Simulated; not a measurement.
# Si_i (6-fold void) in Si3N4 (P6_3/m), charge +1, part 2 of 2

One charge state (+1) of a self-interstitial in Si3N4 (P6_3/m), run in a cell of 126 host atoms with 1 Si put in.

Plane-wave PAW DFT, PBEsol; relaxation and single points of a defect supercell at fixed charge in a uniform background.

So far: Set-up; Relaxation, PBEsol.

## (3) Single point on the relaxed structure

Level of this step: plane-wave PAW DFT, PBEsol; single point of a charged defect supercell on the structure relaxed with PBEsol; PAW set soft_1.

The relaxed structure is kept and the sampling changed to a 2×2×2 shifted mesh. This run also reports how far each state near the gap is spread, and the spin density at the nuclei.

The sampling is now a 2×2×2 shifted mesh.

qp1_M1.point/input.yaml

```yaml
crystal:
  checkpoint: "../qp1_M1.relax.run"
  host: checkpoint
total_charge: 1
basis:
  ecutwfc: 420
  xc_grid: 2
hamiltonian:
  xc: pbesol
  pseudopotentials: { kind: paw, paw: { folder: soft_1 }, xc_functional: pbe }
kpoints:
  mp_grid: { grid: [2, 2, 2], shift: [0.5, 0.5, 0.5] }
magnetization:
  spin_polarized: true
  initial_magnetization: 1
  spin_locking: { lock_magnetization: hard }
scf:
  occupations: { method: fermi_dirac, width: 0.01 }
  max_iter: 80
output:
  forces: true
  eigenvalues: true
  charged_corrections:
    epsilon: [4.29, 4.29, 4.37]
    static_epsilon: [8.29, 8.29, 8.25]
    defect_position: [0.0, 1.0, 0.666667]
  eigenstates: { localisation: true }
  populations: true
  efg: {}
checkpoint:
  read: "../qp1_M1.relax.run"
  write: "../qp1_M1.point.run"
  compress: false
  write_wavefunctions: false
  write_every: 100000
```

Started as:

```console
dft run input.yaml --threads 4 --pin off --max-ram 15073MiB --backend cpu --events-out ev --progress --plain --runs-dir out
```

Numbers of over 12 decimals in the logs are rounded to 6 here.

What it wrote:

```text
[...]
crystal.checkpoint: the structure is that of <dir>, a `relax` run, at its step 6: its result, under pbesol at a charge of 1 e; 127 atoms read, 0 with a starting moment; crystal.structure_sha256 for this input is
[...]
Crystal: 127 atoms, lattice volume = 1318.628 Å³
Basis set: ecut = 420 eV, 25805 PW (Γ), exchange–correlation on 180×180×120 points (8 copies of the dense FFT grid, shifted against one another)
Bands: 417, of which v1, the nominal top of the filled ones, is band 290 counted from 1 (289 counted from 0)
Symmetry: 1 space group operations
[...]
k-points: 4 of 8 (time reversal used)
[...]
Stability of the state it starts from, as read at its close in the collinear treatment: not read negative (Ritz values of 1 − χ₀K, real part plus size of imaginary part, from 0.95 to 1.1, by its mixing steps under no symmetry); [...]
Starting moments: Σ|m| = 1 μB on 127 of 127 sites; this step starts from the density that it was given
[...]
iter 1 solved again at ethr=4.07e-8 eV; its pass at ethr=3.10e-3 eV (dr2=2.36e-4 eV) is discarded
[...]
SCF iter   5: F=-61591.084140 eV  HF=-61591.084140 eV  |F-HF|=2.62e-10  |Δ(HF+E_count)|=   1.53e-8  Δρ=2.86e-7 (↑2.81e-7 ↓2.86e-7)  dr2=4.20e-9  dr2_m=4.96e-11  M=1.000 μB ∫|m|=1.052 μB  ethr=3.73e-12  ⟨swp⟩=3.0  Hψ=7413  notcnv=0
SCF 1 converged in 5 iterations: F = -61591.084140 eV  dr2 = 4.20e-9
[...]
SCF converged after 5 iterations
Magnetization: 1.0000 μB (290.0000 up, 289.0000 down)
Absolute magnetization: 1.0553 μB (∫|ρ↑−ρ↓|, with the PAW one-centre terms)
[...]
Per-site moments (μB) at R_I (Å): [(0.000338183, 0.713683), (1.4389616261123975e-5, 0.715427), (6.419021131038981e-5, 0.715137), [... 124 left out ...]
Free energy (F): -61591.084140 eV
[...]
Internal energy: -61591.084140 eV  (E = F + TS)
E sigma→0 (E₀):  -61591.084140 eV
Fermi energy:    10.871774 (↑ 11.200409, ↓ 9.807397) eV
[...]
--- Forces (eV/Å), atoms counted from 1 ---
  atom   1  Si     0.00223831     0.00111356    -0.00023582
  atom   2  Si    -0.00162921     0.00208799     0.00123889
  [... 54 atoms left out ...]
  atom  57  Si     0.00059928     0.00069118    -0.00673775
  [... 11 atoms left out ...]
  atom  69  N     -0.00891434    -0.00376965     0.00157779
  [... 6 atoms left out ...]
  atom  76  N      0.00019576     0.00268538     0.00072064
  [... 7 atoms left out ...]
  atom  84  N     -0.00308248    -0.00126742    -0.00514126
  [... 8 atoms left out ...]
  atom  93  Si    -0.00253755    -0.00070741     0.00093839
  [... 8 atoms left out ...]
  atom 102  Si     0.00015703     0.00036748    -0.00171232
  [... 9 atoms left out ...]
  atom 112  N     -0.00075911    -0.00261621     0.00277365
  [... 4 atoms left out ...]
  atom 117  N      0.00317862    -0.00144962     0.00193414
  [... 3 atoms left out ...]
  atom 121  N      0.00733733     0.00449717     0.00071039
  [... 5 atoms left out ...]
  atom 127  Si    -0.00013939    -0.00261030     0.00631210
  max |Σ_I F_I| component: 2.10e-6 eV/Å
--- PAW observables at the nuclei: V_zz in 10²¹ V/m², potentials from the cell's mean, atoms counted from 1 ---
  [... 112 lines on atoms farther from the defect left out ...]
  atom  57  Si V_zz =    +2.232308   η = 0.9630   by run symmetry: allowed
            electrostatic potential = -1359.640597 V   contact ρ = 12820.663717 e/Å³   contact ρ_s (e/Å³): all electrons -0.010189, valence -0.008750
  [... 22 lines on atoms farther from the defect left out ...]
  atom  69  N  V_zz =    -3.706022   η = 0.0656   by run symmetry: allowed
[...]
atom  76  N  V_zz =    -3.683321   η = 0.0671   by run symmetry: allowed
[...]
atom  84  N  V_zz =    -3.683598   η = 0.0672   by run symmetry: allowed
[...]
atom  93  Si V_zz =    +2.201615   η = 0.9696   by run symmetry: allowed
[...]
atom 102  Si V_zz =    +2.226036   η = 0.9682   by run symmetry: allowed
[...]
atom 112  N  V_zz =    -3.719702   η = 0.0688   by run symmetry: allowed
[...]
atom 117  N  V_zz =    -3.720600   η = 0.0674   by run symmetry: allowed
[...]
atom 121  N  V_zz =    -3.698855   η = 0.0714   by run symmetry: allowed
[...]
atom 127  Si V_zz =   -13.116683   η = 0.0003   by run symmetry: allowed
[...]
F Makov-Payne    = n/a  (the rows are of the electrons' constant alone; dft place-levels tells what screens the charge)
[...]
--- Band table (eV; the first three rows and the last of 8) ---
[...]
[... further k-points left out ...]
--- Löwdin populations: 127 sites ---
  site symbol       q [e]    m [muB]
     0     Si      2.6401     0.0015
     1     Si      2.6391     0.0001
  [... 54 atoms left out ...]
    56     Si      2.6702     0.0052
  [... 11 atoms left out ...]
    68      N      5.8532     0.0128
  [... 6 atoms left out ...]
    75      N      5.8525     0.0130
  [... 7 atoms left out ...]
    83      N      5.8527     0.0129
  [... 8 atoms left out ...]
    92     Si      2.6699     0.0054
  [... 8 atoms left out ...]
   101     Si      2.6699     0.0055
  [... 9 atoms left out ...]
   111      N      5.8534     0.0135
  [... 4 atoms left out ...]
   116      N      5.8535     0.0134
  [... 3 atoms left out ...]
   120      N      5.8529     0.0137
  [... 5 atoms left out ...]
   126     Si      3.7354     0.7678
  spilling = 0.014033 (of n_electrons = 579.000000)
```

It took 6.4 min on 4 threads of Arm Neoverse V2, shared host; peak memory 9.8 GiB.

Under PBEsol at a 2×2×2 shifted mesh the largest force component on this structure is 0.01 eV/Å.

States next to the filling edge at the first k-point, on the run's own zero (eigenstates.tsv). The participation number counts the atoms that a state is spread over, of 127; bands count from 0.

```
spin  band  energy (eV)  occupation  participation  largest share on  share
down   283        7.764        1.00           56.0               N36   0.03
down   284        7.910        1.00           31.6              N104   0.07
down   285        7.912        1.00           31.7               N22   0.06
down   286        7.961        1.00           72.7               N21   0.02
down   287        8.036        1.00           58.4              N108   0.03
down   288        8.284        1.00            8.0             Si127   0.28
down   289       11.323        0.00            3.7             Si127   0.51
down   290       12.167        0.00            7.1             Si127   0.35
down   291       12.184        0.00            6.7             Si127   0.36
down   292       12.799        0.00           90.8              Si57   0.02
down   293       12.812        0.00           96.6              Si52   0.03
  up   284        7.908        1.00           31.7               N66   0.07
  up   285        7.910        1.00           32.0               N22   0.05
  up   286        7.941        1.00           59.0             Si127   0.06
  up   287        8.019        1.00           18.1             Si127   0.16
  up   288        8.035        1.00           62.9               N61   0.03
  up   289       10.421        1.00            3.3             Si127   0.54
  up   290       11.986        0.00            6.3             Si127   0.37
  up   291       12.000        0.00            6.1             Si127   0.38
  up   292       12.786        0.00           89.5              Si43   0.02
  up   293       12.806        0.00           95.2              Si52   0.03
  up   294       12.927        0.00          101.0              Si47   0.01
```

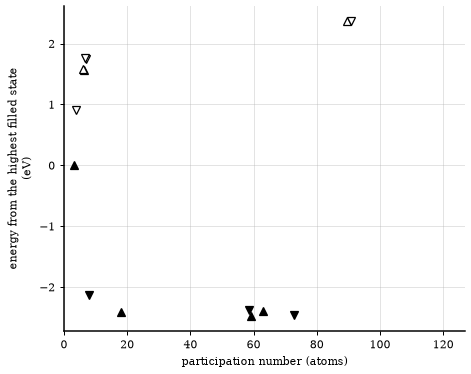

States next to the filling edge at the first k-point: energy against spread. Filled marks are occupied, open marks empty; triangles up and down are the spins.

Under PBEsol at the first k-point of a 2×2×2 shifted mesh, the highest filled state is spin up, spread over 3 of 127 atoms, and the lowest empty one, 0.90 eV above it, is spin down, spread over 4 of 127 atoms.

Löwdin populations of the atoms near the centre, and their excess over far atoms of the same element, which can also hold differences between inequivalent host sites (the log counts sites from 0):

```
 atom  distance from the centre (Å)  electrons  excess
Si127                          0.01      3.735   1.097
  N84                          2.52      5.853  -0.047
 N121                          2.53      5.853  -0.047
 N117                          2.53      5.854  -0.046
  N76                          2.53      5.852  -0.047
  N69                          2.53      5.853  -0.047
 N112                          2.53      5.853  -0.047
 Si57                          2.85      2.670   0.032
```

The largest moments in the atoms' spheres: Si127 0.31, N121 0.01, N112 0.01, N117 0.01, N76 0.01, N84 0.01 μB.

Contact couplings A = (2/3) μ0 ge μB gN μN ρs / (2S h), for each element's most abundant magnetic isotope:

```
 atom  isotope  distance from the centre (Å)  contact spin density (e/Å³)  A (MHz)
Si127     29Si                          0.01                       -0.537     70.7
 Si60     29Si                          3.47                       0.0328     -4.3
 Si46     29Si                          3.47                       0.0325     -4.3
 Si51     29Si                          3.47                       0.0319     -4.2
 Si94     29Si                          3.47                       0.0317     -4.2
 Si99     29Si                          3.47                       0.0312     -4.1
 Si85     29Si                          3.47                       0.0309     -4.1
 N121      14N                          2.53                       0.0528      2.5
 N112      14N                          2.53                       0.0524      2.5
 N117      14N                          2.53                       0.0520      2.5
```

## (4) Outcome

```yaml
charge: +1
total_moment: 1.00 μB, locked in the input
energy_gained_in_the_first_finished_relaxation_of_this_state_as_set_up: 5.29 eV, from the start as set up
largest_displacement_from_the_places_given_at_the_start: 0.07 Å
neighbours_of_si127: N 2.52, N 2.52, N 2.53, N 2.53, N 2.53, N 2.53 Å
highest_filled_state_at_the_first_k_point: spin up, spread over 3 of 127 atoms
lowest_empty_state_at_the_first_k_point: 0.90 eV above it, spin down, spread over 4 of 127 atoms
largest_contact_hyperfine_coupling: 71 MHz (29Si, Si127)
```

**Reading.** At charge +1 the cell relaxes by 5.29 eV from its start (a figure that depends in part on that start) in its first finished relaxation; after the last one (PBEsol) atoms stand up to 0.07 Å from the places given at the start; at the first k-point the highest filled state is spread over 3 of 127 atoms and the lowest empty one lies 0.90 eV above it. The energy fell by 5.288 eV from the randomly displaced start; against the sites as typed, Si52 ends farthest off, by 0.07 Å, once the mean shift is taken out. Keep in mind: the images are only 8.7 Å apart; PBEsol makes the gap too small and tends to spread out bound carriers.

[Logs are printed without paths, hosts, clocks, repeated set-up lines and the standing remarks that a program may print on its own settings, such as how far it seeks lower states.]

[Hosts, paths, dates, database ids (printed as entryN), source tags and the programs' standing remarks are cut or masked in the printed files.]

[A defect's name tells the site on which it was built; relaxed atoms can leave that site.]

[For some hosts the program warned that the k-mesh of the response run may be too coarse for force constants and the static dielectric constant; such warnings are not shown here.]
